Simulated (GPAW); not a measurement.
CaF2 (Fm-3m): ε∞ against the local-field cutoff

The size of the dielectric matrix of CaF2 (Fm-3m) is raised step by step, on the same bands.

Symmetry: Fm-3m, No. 225, cubic system. Conventional cell: a = 5.462 Å, b = 5.462 Å, c = 5.462 Å, α = 90.00°, β = 90.00°, γ = 90.00°. Ca on site a has 8 F at 2.37 Å as nearest neighbours. F on site c has 4 Ca at 2.37 Å as nearest neighbours.

Method: GPAW 26.7.0, PBE, RPA, k-mesh 11×11×11, Lorentzian half width 0.15 eV.

Launch of the response step: `OMP_NUM_THREADS=1 python df.py`. The series took 98 s in all, its band step included, on 1 thread of Arm Neoverse V1 (shared host).

```tsv
cutoff (eV)	time of the step (s)	ε∞
40	8	2.2539
60	10	2.1794
100	11	2.1711
150	17	?
```

The number of plane waves grows as cutoff^(3/2); a common extrapolation takes the result as linear in its inverse.

Working, on the rows shown:

| x = cutoff^(−3/2) (eV^−3/2) | y = ε∞ |
| --- | --- |
| 0.00395285 | 2.2539 |
| 0.00215166 | 2.1794 |
| 0.001 | 2.1711 |

Means: x̄ = 0.0023682, ȳ = 2.2015. Σ(x − x̄)(y − ȳ) = 0.0001294, Σ(x − x̄)² = 4.430e-06. Slope = 0.0001294 / 4.430e-06 = 29.21; intercept = ȳ − slope · x̄ = 2.1323. The line misses the rows shown by at most 0.016.

Predict the last column of the withheld row from the fit.

At x = 0.00054433 the line gives y = 2.1482. The run gave 2.1565, so the extrapolation is off by 0.0083, 9 % of the range in the table. The law describes these rows poorly: it misses even the rows shown by over a tenth of the range.

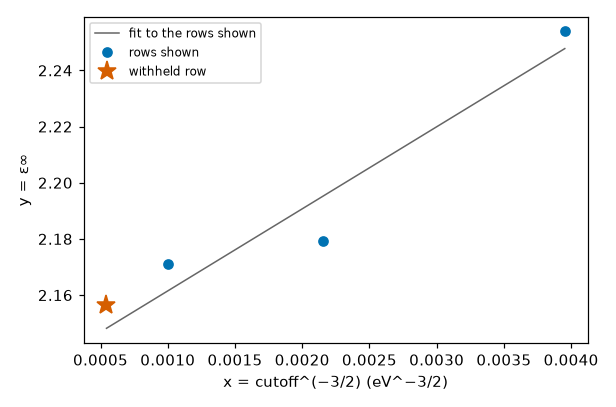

Refitted with all rows, the slope is 27.57 and the intercept 2.1375. The line reaches 2.138 at infinite cutoff, 0.9 % from the last run, while the last two runs differ by 0.67 %. ε∞ moves in steps as shells of reciprocal vectors enter, so the limit is good only to about the larger of these. Excitons are left out; PBE gaps are as a rule too small. The values come from a sum over the points of one k-mesh and carry its error, which grows as the direct gap shrinks. This version of GPAW has incomplete matrix elements in the optical limit, which can lower ε − 1 by up to a tenth where first-row anions or d states rule.

[Logs are printed without paths, hosts, clocks, repeated set-up lines and the standing remarks that a program may print on its own settings, such as how far it seeks lower states.]
